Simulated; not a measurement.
# Al3GaN4 (Pm): H_N, q = −1, part 2 of 2

One charge state (−1) of a hydrogen on a lattice site in Al3GaN4 (Pm), run in a cell of 96 host atoms with 1 N taken out and 1 H put in.

Plane-wave PAW DFT, PBEsol; relaxation and single points of a defect supercell at fixed charge in a uniform background.

So far: The starting structure; Geometry, PBEsol.

### Step 2. Geometry, PBEsol (continued)

Level of this step: plane-wave PAW DFT, PBEsol; relaxation of all atoms of a defect supercell at fixed charge in a uniform background.

Relaxation path:

```csv
step,energy less that of the first step (eV),largest force component (eV/Å)
1,0.0000,1.9763
2,-1.8423,1.0128
3,-2.7269,0.7680
4,-3.0560,1.3786
5,-3.4111,0.6061
6,-3.5498,0.5734
7,-3.6270,0.3326
8,-3.7216,0.3310
9,-3.8089,0.4420
10,-3.8988,0.4171
11,-3.9749,0.1528
12,-3.9782,0.2227
13,-3.9989,0.0727
14,-4.0022,0.0584
15,-4.0040,0.0221
16,-4.0043,0.0110
```

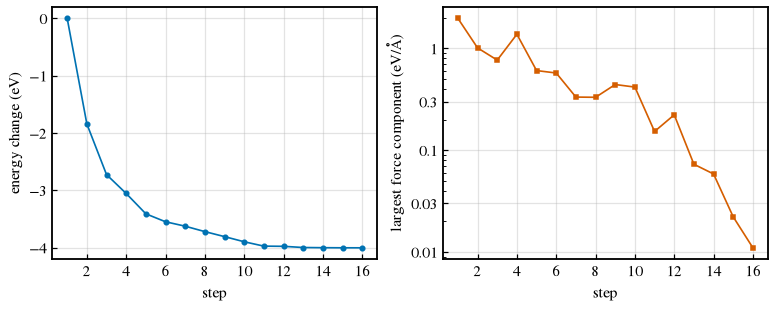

Energy and largest force along the relaxation.

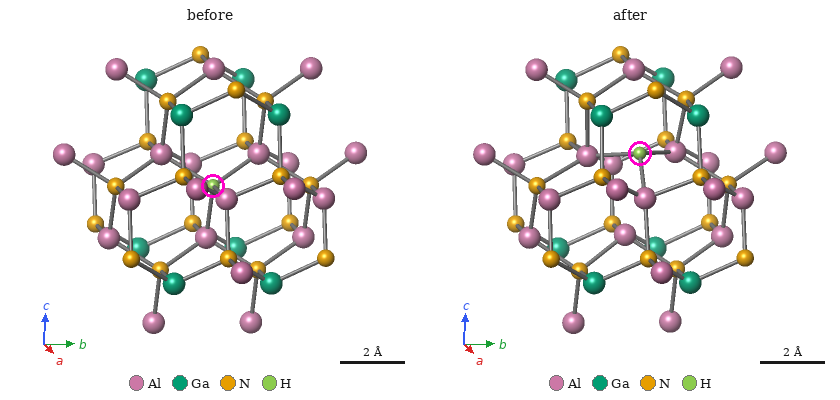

Before and after: the atoms that start within 5 Å of the centre. H78, which moves most, is ringed if it is among them.

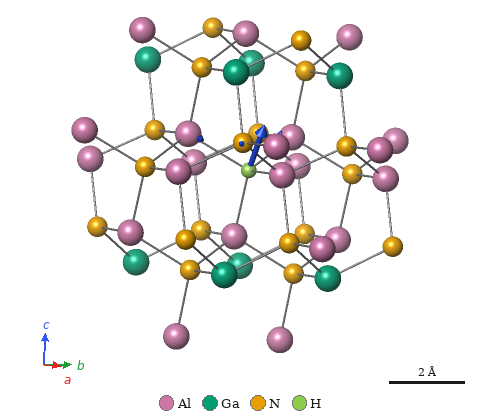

Displacements in the relaxation from the typed sites near the centre, scaled, the mean shift taken out; the longest in the cell stands for 1.36 Å.

The atoms that moved most (Å, from the sites as typed, ahead of the random displacement, the mean shift of all atoms taken out):

```csv
atom,dx,dy,dz,length
H78,0.684,0.007,1.181,1.365
Al75,0.037,0.189,-0.069,0.204
Al91,-0.066,-0.089,0.027,0.114
N80,0.083,-0.060,-0.007,0.103
N48,-0.075,0.049,0.016,0.091
Al66,0.006,-0.039,0.071,0.082
Al73,0.040,-0.054,0.017,0.069
N93,-0.028,0.048,0.036,0.066
```

The largest force component ends at 0.0110 eV/Å, within the tolerance of 0.02 eV/Å. The energy fell by 4.00 eV, counted from the randomly displaced start.

Neighbours of H78 at the end:

```csv
atom,distance (Å)
Al73,1.717
Al75,1.905
Al91,2.021
N77,2.327
N93,2.367
Ga92,2.441
Ga76,2.461
N96,2.472
```

### Step 3. Single point

The relaxed structure is kept and the sampling changed to a 2×2×2 shifted mesh. This run also reports how far each state near the gap is spread, and the spin density at the nuclei.

The sampling is now a 2×2×2 shifted mesh.

Contents of qm1_M1.point/input.yaml:

```yaml
crystal:
  checkpoint: "../qm1_M1.relax.run"
  host: checkpoint
total_charge: -1
basis:
  ecutwfc: 420
  xc_grid: 2
hamiltonian:
  xc: pbesol
kpoints:
  mp_grid: { grid: [2, 2, 2], shift: [0.5, 0.5, 0.5] }
magnetization:
  spin_polarized: true
  initial_magnetization: 1
  spin_locking: { lock_magnetization: hard }
scf:
  occupations: { method: fermi_dirac, width: 0.01 }
  max_iter: 80
output:
  forces: true
  eigenvalues: true
  charged_corrections:
    epsilon: [4.99, 4.79, 4.8]
    static_epsilon: [9.98, 8.63, 8.67]
    defect_position: [0.561228, 0.5, 0.583578]
  eigenstates: { localisation: true }
  populations: true
  efg: {}
checkpoint:
  read: "../qm1_M1.relax.run"
  write: "../qm1_M1.point.run"
  compress: false
  write_wavefunctions: false
  write_every: 100000
```

Launch:

```console
$ dft run input.yaml --threads 8 --pin off --max-ram 14131MiB --backend cpu --events-out ev --progress --plain --runs-dir out
```

Numbers of over 12 decimals in the logs are rounded to 6 here.

What it wrote:

```text
[...]
crystal.checkpoint: the structure is that of <dir>, a `relax` run, at its step 16: its result, under pbesol at a charge of -1 e; 96 atoms read, 0 with a starting moment; crystal.structure_sha256 for this input is
[...]
Crystal: 96 atoms, lattice volume = 1026.364 Å³
Basis set: ecut = 420 eV, 20007 PW (Γ), exchange–correlation on 144×128×150 points (8 copies of the dense FFT grid, shifted against one another)
Bands: 347, of which v1, the nominal top of the filled ones, is band 251 counted from 1 (250 counted from 0)
Symmetry: 1 space group operations
[...]
k-points: 4 of 8 (time reversal used)
[...]
Stability of the state it starts from, as read at its close in the collinear treatment: not read negative (Ritz values of 1 − χ₀K, real part plus size of imaginary part, from 1.1 to 1.3, by its mixing steps under no symmetry); [...]
Starting moments: Σ|m| = 1 μB on 96 of 96 sites; this step starts from the density that it was given
[...]
iter 1 solved again at ethr=7.91e-8 eV; its pass at ethr=3.10e-3 eV (dr2=3.96e-4 eV) is discarded
[...]
SCF iter   6: F=-81708.580885 eV  HF=-81708.580885 eV  |F-HF|=2.18e-9  |Δ(HF+E_count)|=   9.78e-9  Δρ=4.14e-7 (↑4.14e-7 ↓3.68e-7)  dr2=4.86e-9  dr2_m=2.69e-10  M=1.000 μB ∫|m|=1.072 μB  ethr=1.03e-11  ⟨swp⟩=3.0  Hψ=6723  notcnv=0
SCF 1 converged in 6 iterations: F = -81708.580885 eV  dr2 = 4.86e-9
[...]
SCF converged after 6 iterations
[...]
Magnetization: 1.0000 μB (251.0000 up, 250.0000 down)
Absolute magnetization: 1.0771 μB (∫|ρ↑−ρ↓|, with the PAW one-centre terms)
[...]
Per-site moments (μB) at R_I (Å): [(1.0390606722562826e-5, 0.773676), (0.00012655, 0.780576), (1.389009388206034e-5, 0.781449), [... 93 left out ...]
Free energy (F): -81708.580885 eV
[...]
Internal energy: -81708.580885 eV  (E = F + TS)
E sigma→0 (E₀):  -81708.580885 eV
Fermi energy:    10.972943 (↑ 11.017956, ↓ 10.328010) eV
[...]
--- Forces (eV/Å), atoms counted from 1 ---
  atom   1  Al    -0.00076978     0.00097606     0.00083062
  atom   2  Al     0.00223215    -0.00434268     0.00151835
  [... 20 atoms left out ...]
  atom  23  N     -0.00716553    -0.01271929    -0.00247838
  [... 1 atom left out ...]
  atom  25  Al     0.00048478    -0.00422591    -0.00413896
  [... 6 atoms left out ...]
  atom  32  N     -0.00026908     0.00418698    -0.00847648
  [... 29 atoms left out ...]
  atom  62  N     -0.00266986     0.00272285    -0.01181031
  [... 3 atoms left out ...]
  atom  66  Al    -0.00787424     0.00908769     0.00384412
  [... 6 atoms left out ...]
  atom  73  Al     0.00636967     0.01692513    -0.00592863
  [... 1 atom left out ...]
  atom  75  Al    -0.00941528    -0.00912751     0.00737263
  [... 2 atoms left out ...]
  atom  78  H     -0.00610511    -0.01172234     0.01284622
  [... 12 atoms left out ...]
  atom  91  Al     0.00332241     0.00958829    -0.01906849
  [... 2 atoms left out ...]
  atom  94  N      0.00464751     0.00012189     0.02251592
  [... 2 atoms left out ...]
  max |Σ_I F_I| component: 3.31e-5 eV/Å
--- PAW observables at the nuclei: V_zz in 10²¹ V/m², potentials from the cell's mean, atoms counted from 1 ---
  [... 44 lines on atoms farther from the defect left out ...]
  atom  23  N  V_zz =    -2.145181   η = 0.7165   by run symmetry: allowed
            electrostatic potential = -516.583693 V   contact ρ = 1403.499581 e/Å³   contact ρ_s (e/Å³): all electrons -0.009306, valence -0.010506
  [... 2 lines on atoms farther from the defect left out ...]
  atom  25  Al V_zz =    +1.099621   η = 0.2257   by run symmetry: allowed
[...]
atom  32  N  V_zz =    +2.165105   η = 0.4050   by run symmetry: allowed
[...]
atom  62  N  V_zz =    +1.299573   η = 0.2703   by run symmetry: allowed
[...]
atom  66  Al V_zz =    -1.165479   η = 0.5934   by run symmetry: allowed
[...]
atom  73  Al V_zz =    +2.578615   η = 0.4732   by run symmetry: allowed
[...]
atom  75  Al V_zz =    +1.885884   η = 0.2665   by run symmetry: allowed
[...]
atom  78  H  V_zz =    +0.479063   η = 0.7602   by run symmetry: allowed
[...]
atom  91  Al V_zz =    +2.013836   η = 0.5169   by run symmetry: allowed
[...]
atom  94  N  V_zz =    +1.309201   η = 0.0622   by run symmetry: allowed
[...]
F Makov-Payne    = n/a  (the rows are of the electrons' constant alone; dft place-levels tells what screens the charge)
[...]
--- Band table (eV; the first three rows and the last of 8) ---
[...]
[... further k-points left out ...]
--- Löwdin populations: 96 sites ---
  site symbol       q [e]    m [muB]
     0     Al      1.9201     0.0002
     1     Al      1.9185     0.0005
  [... 20 atoms left out ...]
    22      N      5.8653     0.0006
  [... 1 atom left out ...]
    24     Al      1.9539     0.0122
  [... 6 atoms left out ...]
    31      N      5.9335     0.0256
  [... 29 atoms left out ...]
    61      N      5.9863     0.0187
  [... 3 atoms left out ...]
    65     Al      2.3174     0.0643
  [... 6 atoms left out ...]
    72     Al      2.1573     0.2042
  [... 1 atom left out ...]
    74     Al      2.2047     0.1251
  [... 2 atoms left out ...]
    77      H      1.2037    -0.0043
  [... 12 atoms left out ...]
    90     Al      2.1809     0.2078
  [... 2 atoms left out ...]
    93      N      5.9818    -0.0008
  [... 2 atoms left out ...]
  spilling = 0.005619 (of n_electrons = 501.000000)
```

Wall time 2.9 min (8 threads of Arm Neoverse V1, shared host); peak memory 11 GiB.

Under PBEsol at a 2×2×2 shifted mesh the largest force component on this structure is 0.02 eV/Å.

From eigenstates.tsv, first k-point; energies on the run's zero. The participation number counts the atoms that a state is spread over, of 96; bands count from 0.

```csv
spin,band,energy (eV),occupation,participation,largest share on,share
down,244,7.237,1.00,43.2,N79,0.05
down,245,7.258,1.00,44.8,N23,0.04
down,246,7.294,1.00,55.4,N77,0.04
down,247,7.440,1.00,58.9,N23,0.03
down,248,7.456,1.00,51.6,N63,0.04
down,249,9.363,1.00,10.1,Al66,0.22
down,250,11.322,0.00,14.7,Al91,0.16
down,251,11.530,0.00,19.2,Al75,0.13
down,252,12.008,0.00,83.2,Al75,0.03
down,253,12.322,0.00,87.2,Ga68,0.02
down,254,12.576,0.00,74.4,Al66,0.04
up,245,7.251,1.00,44.2,N23,0.05
up,246,7.285,1.00,54.3,N77,0.04
up,247,7.432,1.00,58.8,N23,0.03
up,248,7.448,1.00,51.7,N63,0.04
up,249,9.220,1.00,10.4,Al66,0.20
up,250,10.663,1.00,13.5,Al91,0.15
up,251,11.389,0.00,16.1,Al75,0.14
up,252,11.974,0.00,84.2,N95,0.02
up,253,12.296,0.00,86.8,Al91,0.02
up,254,12.443,0.00,50.4,Al66,0.06
up,255,12.708,0.00,86.7,Ga12,0.02
```

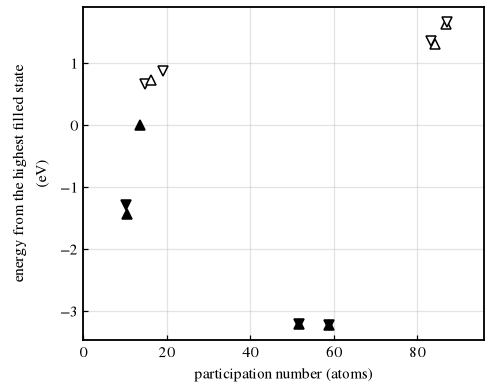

States next to the filling edge at the first k-point: energy against spread. Filled marks are occupied, open marks empty; triangles up and down are the spins.

Under PBEsol at the first k-point of a 2×2×2 shifted mesh, the highest filled state is spin up, spread over 14 of 96 atoms, and the lowest empty one, 0.66 eV above it, is spin down, spread over 15 of 96 atoms.

Valence electrons by atom (Löwdin), nearest atoms first, with the excess over far atoms of the same element, which can also hold differences between inequivalent host sites (the log counts sites from 0):

```csv
atom,distance from the centre (Å),electrons,excess
H78,1.37,1.204,-
Al75,1.70,2.205,0.282
Al66,1.83,2.317,0.394
Al91,1.86,2.181,0.258
Al73,1.95,2.157,0.234
N94,3.07,5.982,0.031
Al25,3.08,1.954,0.031
N32,3.09,5.933,-0.017
```

The atoms' spheres hold 0.29 of the 1 μB, none over 0.04 μB.

Contact couplings A = (2/3) μ0 ge μB gN μN ρs / (2S h), for each element's most abundant magnetic isotope:

```csv
atom,isotope,distance from the centre (Å),contact spin density (e/Å³),A (MHz)
Al91,27Al,1.86,1.78,307.3
Al73,27Al,1.95,1.41,243.4
Al66,27Al,1.83,0.180,31.1
N48,14N,3.17,0.507,24.3
N71,14N,3.13,0.452,21.6
Al18,27Al,4.82,0.119,20.6
Al90,27Al,4.85,0.0946,16.3
Al9,27Al,4.41,0.0822,14.2
H78,1H,1.37,-0.0208,-13.8
N93,14N,3.18,0.283,13.5
```

From the caveats of place-levels on the PBEsol run of this state at a 2×2×2 shifted mesh, each cut to its opening words:

- charge −1 (1 μB): its displacements don't fall off away from the defect: farther atoms stand 0.014 Å off the host's places

### Step 4. Outcome

```yaml
charge: −1
total_moment: 1.00 μB, locked in the input
energy_gained_in_the_first_finished_relaxation_of_this_state_as_set_up: 4.00 eV, from the randomly displaced start
largest_displacement_from_the_ideal_sites: 1.36 Å
neighbours_of_h78: Al 1.72, Al 1.91, Al 2.02, N 2.33, N 2.37, Ga 2.44, Ga 2.46, N 2.47 Å
move_of_h78_off_its_site: 1.36 Å
highest_filled_state_at_the_first_k_point: spin up, spread over 14 of 96 atoms
lowest_empty_state_at_the_first_k_point: 0.66 eV above it, spin down, spread over 15 of 96 atoms
largest_contact_hyperfine_coupling: 307 MHz (27Al, Al91)
```

What this shows: At charge −1 the cell relaxes by 4.00 eV from its start (a figure that depends in part on that start) in its first finished relaxation; after the last one (PBEsol) atoms stand up to 1.36 Å from the ideal sites; at the first k-point the highest filled state is spread over 14 of 96 atoms and the lowest empty one lies 0.66 eV above it. place-levels (PBEsol) holds charge −1 at 1 μB, and puts (0/−1) at 3.57 eV above the valence top, with a gap of 3.48 eV. The energy fell by 4.004 eV from the randomly displaced start; against the sites as typed, H78 ends farthest off, by 1.36 Å, once the mean shift is taken out. H78 ends 1.37 Å from where it was put, so the defect's name tells the start alone. Against a neutral run at the same places, place-levels reads the difference in charge as narrow (1.47 Å where it is widest against the cell, wide from 1.75 Å); the carrier so read can be that of either run. What this leaves open: PBEsol makes the gap too small and tends to spread out bound carriers.

[Logs are printed without paths, hosts, clocks, repeated set-up lines and the standing remarks that a program may print on its own settings, such as how far it seeks lower states.]

[Hosts, paths, dates, database ids (printed as entryN), source tags and the programs' standing remarks are cut or masked in the printed files.]

[A defect's name tells the site on which it was built; relaxed atoms can leave that site.]

[For some hosts the program warned that the k-mesh of the response run may be too coarse for force constants and the static dielectric constant; such warnings are not shown here.]
